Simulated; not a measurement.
# Relaxation around an O interstitial in GaN

An O interstitial in GaN, a crystal with space group P6₃mc: charge state −2, in a supercell of 73 atoms. The atoms were relaxed with r²SCAN.

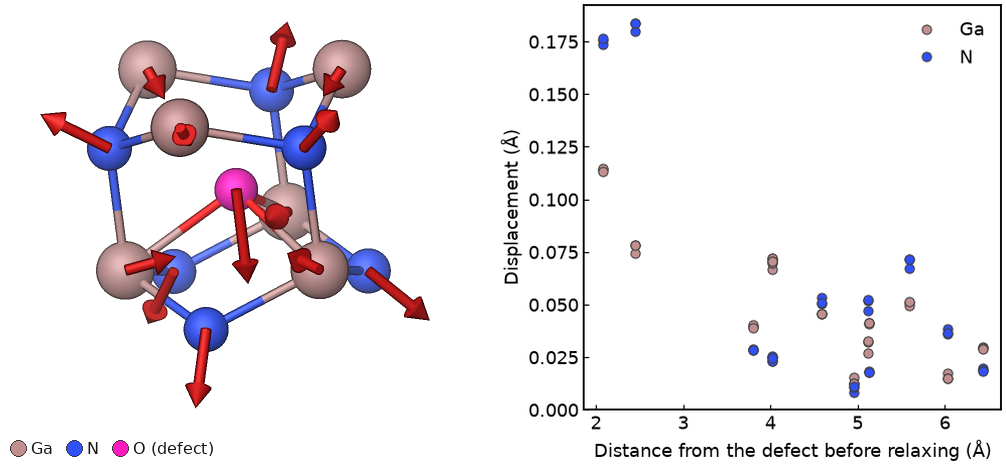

Left: the surroundings of the defect before relaxing, with arrows 7 times as long as the displacements. Right: how far each other atom moves.

The nearest neighbours of the O atom are three N and three Ga. Some of them move toward it and others away: N from 2.08 Å to 2.36–2.37 Å; Ga from 2.08 Å to 1.88 Å. O itself leaves the site's centre by 0.22 Å. The largest displacement of another atom is 0.18 Å; beyond 4.8 Å, half the shortest distance between a defect and its periodic image, no atom moves by more than 0.08 Å.

Cost of the run (relaxation of atoms, r2SCAN, Ga36N36O, 73 atoms, charge -2, k-mesh 1×1×1, cutoff 500 eV): 5.6 min of wall time on 4 threads of Arm Neoverse V1, shared host.
